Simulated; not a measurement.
**Cu$_{3}$O: single-point calculation**

Cu$_{3}$O (slab, 4 atoms in the cell), computed with DFT, r2SCAN, dispersion d4, plane waves, PAW, no spin polarisation.

The structure derives from a Materials Project entry.

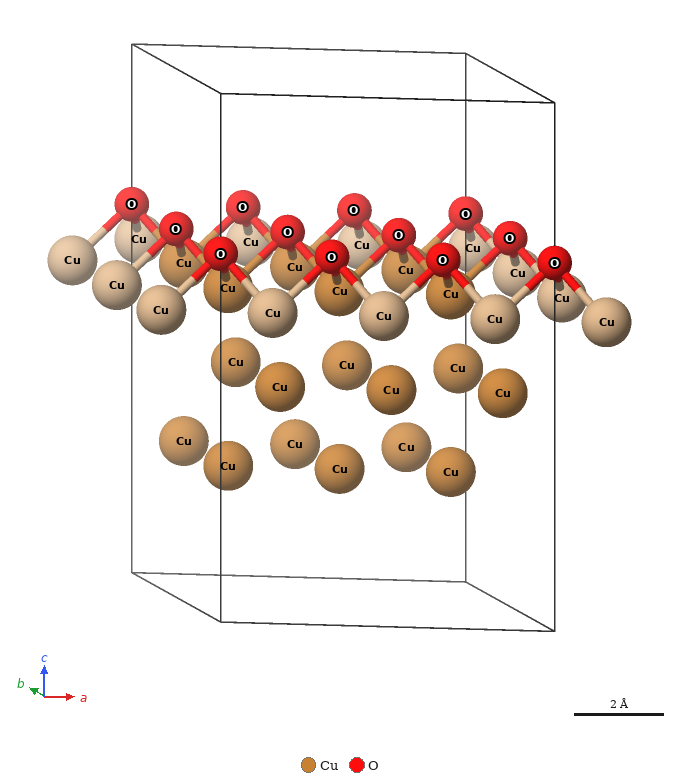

*The structure (ball-and-stick view of the 3 × 2 repeat of the cell, with the vacuum cut short, seen slightly off an axis; neighbours outside the cell are drawn fainter). An atom can appear more than once, as a periodic image.*

Input file
```yaml
crystal:
  lattice:
    - [2.5305027254, 0.0, 0.0]
    - [-1.2652513627, 2.1914796445, 0.0]
    - [0.0, 0.0, 23.1298555601]
  atoms:
    - { symbol: Cu, position: [0.3333333334, 0.6666666667, 0.3674904055] }
    - { symbol: Cu, position: [0.6643969621, 0.3287939242, 0.4561956881] }
    - { symbol: Cu, position: [0.3297877722, 0.6595755444, 0.5462521749] }
    - { symbol: O, position: [-0.0036968064, -0.0073936128, 0.5965484152] }
  symmetry: { detect: false }
basis:
  ecutwfc: 500
  xc_grid: 2
kpoints:
  mp_grid: { grid: [12, 12, 1] }
hamiltonian:
  xc: r2scan
  dispersion: d4
scf:
  occupations: { method: gaussian, width: 0.1 }
output:
  forces: true
  eigenvalues: true
efield:
  axis: 3
  dipole_correction: true
  ramp_width: 0.04
```

Command:
```bash
dft run input.yaml --threads 2 --pin off --max-ram 5120MiB --backend cpu --events-out ev --progress --plain --runs-dir out
```

The program's output
```
Engine: dft, x86_64-unknown-linux-gnu
Pseudopotentials: kind: paw
Pseudopotential: Cu, paw, valence charge 19, recommended cutoff 500 eV (meta_gga), Cu.paw
Pseudopotential: O, paw, valence charge 6, recommended cutoff 500 eV (meta_gga), O.paw
Functional definition: r2SCAN
  parameter k0 = 0.174
  parameter k1 = 0.065
  parameter a1 = 4.9479
  exchange = r2scan_x(k0 = k0, k1 = k1, a1 = a1)
  correlation = r2scan_c
Crystal: 4 atoms, lattice volume = 128.268 Å³
Basis set: ecut = 500 eV, 3259 PW (Γ), exchange–correlation on 40×40×360 points (8 copies of the dense FFT grid, shifted against one another)
Bands: 38, of which v1, the nominal top of the filled ones, is band 32 counted from 1 (31 counted from 0)
Symmetry: 1 space group operations
k-points: 74 of 144 (time reversal used)
Non-local potential: Cu, projectors of the file, l = 0: 3, l = 1: 2, l = 2: 3, l = 3: 1
Non-local potential: O, projectors of the file, l = 0: 2, l = 1: 2, l = 2: 1
PAW form: soft (Blöchl's): semilocal exchange-correlation on the pseudo side does not see the compensation charge
PAW frozen core: Cu, regenerated for the run's functional (the file was generated under x = pbe(κ = 0.804, μ = 0.2195149727645171), c = pbe(β = 0.06672455060314922))
PAW frozen core: O, regenerated for the run's functional (the file was generated under x = pbe(κ = 0.804, μ = 0.2195149727645171), c = pbe(β = 0.06672455060314922))
PAW one-centre angular grid: Cu, 590 points (default); XC on 160 Gauss nodes
PAW one-centre angular grid: O, 302 points (default); XC on 160 Gauss nodes
Initial density: superposition of atomic densities (neutral atoms: chi_scale 0, normalization atom), corrected by the library's trained network
Initial wavefunctions: pseudopotential atomic-orbital guess
Functional: x = r2scan, c = r2scan; τ floored in thin density (d = 2e-4 eV/Å³)
SCF iter   1: F=—  HF=-20458.938347 eV  |F-HF|=—  |Δ(HF+E_count)|=         —  Δρ=2.28e-2  dr2=1.39e0  dr2_τ=5.67e-2  ethr=1.77e-3  p=-0.110 e·Å  D=-1.55e-1 V/Å  ΔV_dip=3.59 eV  dr2_dipole=3.56e-1  V_vac-E_F(+/−)=8.89/5.30 eV  ⟨swp⟩=11.0  Hψ=15239  notcnv=0  defer=17
efield: sawtooth ramp at fractional position 0.9620 (placed from the atoms, in the widest stretch of the axis that holds none; the zero of the levels goes with the place), width 0.0400; the density the first Hamiltonian is built on has a dipole p = -0.110 e·Å; the dipole correction subtracts the counter field D = -1.55e-1 V/Å, which shifts the + side's vacuum level by +3.59 eV against the − side's; the planar-averaged density in the ramp window peaks in size at 1.4e-5 e/Å³
preconditioner: auto → LDOS  [metal: Δε(μ)=0.044 eV  Ē_g=10.301 eV  σ=0.100 eV  W_gap=0.24  n_scr=16 (ndim 8)  ℏωp=20.5 eV  f_vac=0.651  D(μ)=2.96/eV (n_scr^D=14)  β→1.0]
SCF iter   2: F=—  HF=-20459.418540 eV  |F-HF|=—  |Δ(HF+E_count)|=   4.80e-1  Δρ=5.43e-2  dr2=2.18e0  dr2_τ=1.77e-2  ethr=1.77e-3  p=-0.108 e·Å  D=-1.53e-1 V/Å  ΔV_dip=3.53 eV  dr2_dipole=1.00e-4  V_vac-E_F(+/−)=8.56/5.03 eV  ⟨swp⟩=3.1  Hψ=6221  notcnv=0  defer=104
SCF iter   3: F=—  HF=-20459.006234 eV  |F-HF|=—  |Δ(HF+E_count)|=   4.12e-1  Δρ=2.81e-2  dr2=6.56e-1  dr2_τ=1.48e-2  ethr=1.77e-3  p=-0.109 e·Å  D=-1.54e-1 V/Å  ΔV_dip=3.55 eV  dr2_dipole=1.67e-2  V_vac-E_F(+/−)=8.59/5.04 eV  ⟨swp⟩=2.3  Hψ=4469  notcnv=0  defer=104
SCF iter   4: F=—  HF=-20458.908489 eV  |F-HF|=—  |Δ(HF+E_count)|=   9.77e-2  Δρ=1.33e-2  dr2=2.83e-1  dr2_τ=1.91e-3  ethr=1.04e-3  p=-0.113 e·Å  D=-1.59e-1 V/Å  ΔV_dip=3.67 eV  dr2_dipole=4.36e-2  V_vac-E_F(+/−)=8.59/4.92 eV  ⟨swp⟩=2.2  Hψ=4697  notcnv=0  defer=104
SCF iter   5: F=—  HF=-20458.883665 eV  |F-HF|=—  |Δ(HF+E_count)|=   2.48e-2  Δρ=5.89e-3  dr2=8.05e-2  dr2_τ=5.01e-4  ethr=4.49e-4  p=-0.113 e·Å  D=-1.60e-1 V/Å  ΔV_dip=3.69 eV  dr2_dipole=1.35e-2  V_vac-E_F(+/−)=8.57/4.88 eV  ⟨swp⟩=2.7  Hψ=4575  notcnv=0  defer=104
SCF iter   6: F=—  HF=-20458.877671 eV  |F-HF|=—  |Δ(HF+E_count)|=   5.99e-3  Δρ=2.33e-3  dr2=1.00e-2  dr2_τ=1.18e-4  ethr=1.28e-4  p=-0.112 e·Å  D=-1.59e-1 V/Å  ΔV_dip=3.67 eV  dr2_dipole=1.67e-4  V_vac-E_F(+/−)=8.56/4.90 eV  ⟨swp⟩=2.0  Hψ=4092  notcnv=0  defer=104
SCF iter   7: F=—  HF=-20458.878813 eV  |F-HF|=—  |Δ(HF+E_count)|=   1.14e-3  Δρ=3.98e-3  dr2=2.60e-2  dr2_τ=1.25e-4  ethr=1.59e-5  p=-0.112 e·Å  D=-1.58e-1 V/Å  ΔV_dip=3.65 eV  dr2_dipole=3.92e-3  V_vac-E_F(+/−)=8.54/4.89 eV  ⟨swp⟩=3.1  Hψ=5918  notcnv=0  defer=104  recentre
SCF iter   8: F=—  HF=-20458.877624 eV  |F-HF|=—  |Δ(HF+E_count)|=   1.19e-3  Δρ=2.09e-3  dr2=4.02e-3  dr2_τ=2.98e-5  ethr=1.59e-5  p=-0.112 e·Å  D=-1.58e-1 V/Å  ΔV_dip=3.66 eV  dr2_dipole=8.93e-5  V_vac-E_F(+/−)=8.52/4.86 eV  ⟨swp⟩=2.4  Hψ=4206  notcnv=0  defer=104
SCF iter   9: F=—  HF=-20458.877117 eV  |F-HF|=—  |Δ(HF+E_count)|=   5.07e-4  Δρ=6.73e-4  dr2=2.95e-3  dr2_τ=2.00e-5  ethr=6.38e-6  p=-0.112 e·Å  D=-1.58e-1 V/Å  ΔV_dip=3.65 eV  dr2_dipole=8.14e-4  V_vac-E_F(+/−)=8.51/4.86 eV  ⟨swp⟩=2.1  Hψ=3968  notcnv=0  defer=104
SCF iter  10: F=—  HF=-20458.877086 eV  |F-HF|=—  |Δ(HF+E_count)|=   3.13e-5  Δρ=1.85e-4  dr2=5.43e-5  dr2_τ=1.66e-6  ethr=4.68e-6  p=-0.112 e·Å  D=-1.58e-1 V/Å  ΔV_dip=3.65 eV  dr2_dipole=1.00e-5  V_vac-E_F(+/−)=8.52/4.87 eV  ⟨swp⟩=1.7  Hψ=2887  notcnv=0  defer=104
SCF iter  11: F=—  HF=-20458.877093 eV  |F-HF|=—  |Δ(HF+E_count)|=   6.59e-6  Δρ=1.03e-4  dr2=8.74e-5  dr2_τ=5.31e-7  ethr=8.63e-8  p=-0.112 e·Å  D=-1.58e-1 V/Å  ΔV_dip=3.65 eV  dr2_dipole=2.39e-5  V_vac-E_F(+/−)=8.52/4.87 eV  ⟨swp⟩=2.0  Hψ=4239  notcnv=0  defer=104
SCF iter  12: F=—  HF=-20458.877096 eV  |F-HF|=—  |Δ(HF+E_count)|=   3.81e-6  Δρ=4.16e-5  dr2=6.89e-6  dr2_τ=2.72e-8  ethr=8.63e-8  p=-0.112 e·Å  D=-1.58e-1 V/Å  ΔV_dip=3.65 eV  dr2_dipole=1.53e-6  V_vac-E_F(+/−)=8.52/4.87 eV  ⟨swp⟩=1.1  Hψ=2765  notcnv=0  defer=104
SCF iter  13: F=—  HF=-20458.877098 eV  |F-HF|=—  |Δ(HF+E_count)|=   1.96e-6  Δρ=3.55e-5  dr2=9.99e-7  dr2_τ=1.06e-8  ethr=1.09e-8  p=-0.112 e·Å  D=-1.58e-1 V/Å  ΔV_dip=3.65 eV  dr2_dipole=7.74e-9  V_vac-E_F(+/−)=8.52/4.87 eV  ⟨swp⟩=2.0  Hψ=4002  notcnv=0  defer=104
SCF iter  14: F=-20458.877098 eV  HF=-20458.877098 eV  |F-HF|=1.14e-9  |Δ(HF+E_count)|=   3.04e-8  Δρ=4.04e-6  dr2=3.46e-8  dr2_τ=5.08e-10  ethr=1.59e-10  p=-0.112 e·Å  D=-1.58e-1 V/Å  ΔV_dip=3.65 eV  dr2_dipole=8.22e-9  V_vac-E_F(+/−)=8.52/4.87 eV  ⟨swp⟩=13.4  Hψ=16368  notcnv=0
SCF 1 converged in 14 iterations: F = -20458.877098 eV  dr2 = 3.46e-8
  greatest PAW one-centre occupation: 1.000 electrons in one spin orbital (limit 2), on the Cu atom at site 0 (counted from 0), in its partial waves of l = 0
```

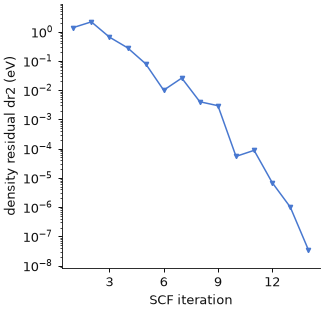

*Convergence of the self-consistent field: density residual dr2 against the SCF iteration.*

The residual comes down, with one marked jump up, by a factor of about 2.5, at step 7.

```
SCF converged after 14 iterations
Free energy (F): -20458.877098 eV
Harris-Foulkes:  -20458.877098 eV  (|F-HF|=1.14e-9)
Internal energy: -20458.857368 eV  (E = F + TS)
E sigma→0 (E₀):  -20458.867233 eV
Entropy (-TS):   -0.019731 eV (-4.933 meV/atom)
Fermi energy:    0.432286 eV
Dipole field:    D = -0.157524 V/Å  (p = -0.111661 e·Å, saw-weighted, corrected)
Work function:   Φ+ = 8.5155 eV   Φ− = 4.8720 eV
Levels:          The Fermi level and band energies are counted from a zero that moves with the ramp; work functions are not
--- Per-component energies (eV) ---
  E_band       = -2146.322477
  E_kinetic    = 1071.867948
  E_local      = -140563.858727  (includes V_loc(G=0)·N_el)
  E_nonlocal   = 1230.550055
  E_hartree    = 69030.515550
  E_xc         = -323.700267
  E_vxc        = -478.343368  (∫ρ·V_xc dr)
  E_paw        = -5188.056420  (= ΣΔE_a)
  E_vpaw       = -1498.651103  (= ΣTr[D̂ρ^β])
  E_aug_tail   = 0.001347  (compensation charges beyond the density's cutoff)
  E_vtau       = 33.798422  (kinetic-family band-sum trace: ∫τ·v_τ [+ j·A + Jᵃ·Aᵃ] dr)
  E_efield     = 0.008795  (sawtooth field / dipole correction)
  E_vefield    = -2.748220  (∫n·V_field dr)
  E_ewald      = 54285.218520
  E_disp       = -0.468905  (pairwise vdW)
  E_core_change = -0.935265  (= ΣΔE_core)
  E_smearing   = -0.019731  (= −TS)
  E_closure    = 0.000000  (closes the sum)
  Σ components = -20458.877098   (vs F -20458.877098, Δ=0.00e0)
--- Forces (eV/Å), atoms counted from 1 ---
  atom   1  Cu    -0.00000011    -0.00615878     0.04295530
  atom   2  Cu     0.00000012     0.00161417     0.00619691
  atom   3  Cu    -0.00000006     0.00195748    -0.02114476
  atom   4  O     -0.00000014     0.00273283    -0.02789551
  max |Σ_I F_I| component: 1.46e-4 eV/Å
--- Band table (eV; the first three rows and the last of 74) ---
  k-point 0: bands = ["-116.9104", "-116.2457", "-115.9464", "-72.7579", "-72.6466", "-72.6458", "-72.0489", "-72.0315", "-72.0306", "-71.7491", "-71.7480", "-71.7154", "-20.2069", "-8.8455", "-6.9231", "-5.6410", "-4.2110", "-4.2095", "-3.4452", "-3.0272", "-3.0267", "-2.8330", "-2.6623", "-2.6606", "-2.5835", "-2.5818", "-1.9785", "-1.9682", "-1.5698", "-1.5081", "-1.5022", "-0.4023", "1.0776", "1.0789", "5.0214", "6.1614", "7.2258", "8.6330"]
  k-point 1: bands = ["-116.9097", "-116.2449", "-115.9457", "-72.7570", "-72.6522", "-72.6482", "-72.0481", "-72.0378", "-72.0322", "-71.7553", "-71.7496", "-71.7148", "-20.1120", "-8.6227", "-6.7394", "-5.4895", "-4.4039", "-4.1631", "-3.4744", "-3.0807", "-2.9990", "-2.8790", "-2.7010", "-2.6481", "-2.5980", "-2.5067", "-1.9823", "-1.9782", "-1.7408", "-1.5079", "-1.4400", "0.0929", "0.8242", "1.0491", "5.2189", "6.3609", "7.4486", "8.8654"]
  k-point 2: bands = ["-116.9078", "-116.2430", "-115.9438", "-72.7545", "-72.6696", "-72.6525", "-72.0553", "-72.0457", "-72.0366", "-71.7725", "-71.7539", "-71.7131", "-19.8442", "-7.9808", "-6.2339", "-5.1847", "-4.7085", "-4.0627", "-3.6048", "-3.2354", "-3.0157", "-2.9561", "-2.7848", "-2.6096", "-2.5210", "-2.3254", "-2.1626", "-1.9748", "-1.8134", "-1.5099", "-1.2709", "0.2913", "0.9611", "1.2057", "5.8015", "6.9508", "8.0843", "9.5422"]
  k-point 73: bands = ["-116.8999", "-116.2349", "-115.9357", "-72.7443", "-72.7412", "-72.6695", "-72.1253", "-72.0550", "-72.0368", "-71.8411", "-71.7724", "-71.7061", "-18.5712", "-6.6941", "-4.9852", "-4.8614", "-4.4591", "-4.1996", "-3.9774", "-3.5744", "-3.2253", "-2.5106", "-2.4668", "-2.2392", "-2.0982", "-1.6368", "-1.5263", "-1.4336", "-1.1490", "-1.1098", "0.4247", "0.4477", "1.7523", "4.5257", "5.7410", "7.9795", "8.8395", "11.9006"]
```

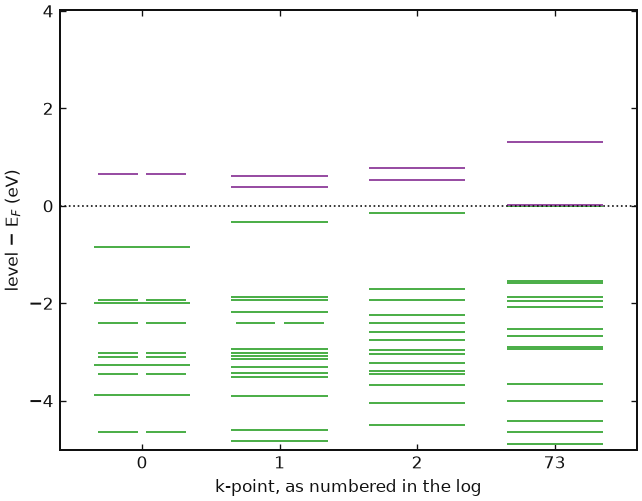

*Kohn–Sham levels near the Fermi level (dotted) at the few k-points that the log prints; levels within 0.02 eV of each other stand side by side.*

The system is metallic on the full mesh.

Summary

| quantity | value |
| --- | --- |
| outcome | converged |
| electrons treated | 63 |
| free energy | −20458.8771 eV |
| Fermi energy | 0.432 eV |
| gap on the k-point mesh | none (metallic) |
| largest force (length of the vector) | 0.043 eV/Å |
| hardware | 2 threads of Intel Xeon @ 2.50GHz (Skylake/Cascade Lake), 189 GiB of memory available, shared host |
| wall time | 58 s (CPU time 1.9 min) |
| peak memory | 0.65 GiB |

Remarks

Settings chosen away from the usual ones: basis.xc_grid set to 2; crystal.symmetry set to {"detect": false}; hamiltonian.dispersion set to d4. The run has no spin polarisation, so a magnetic state may lie lower.
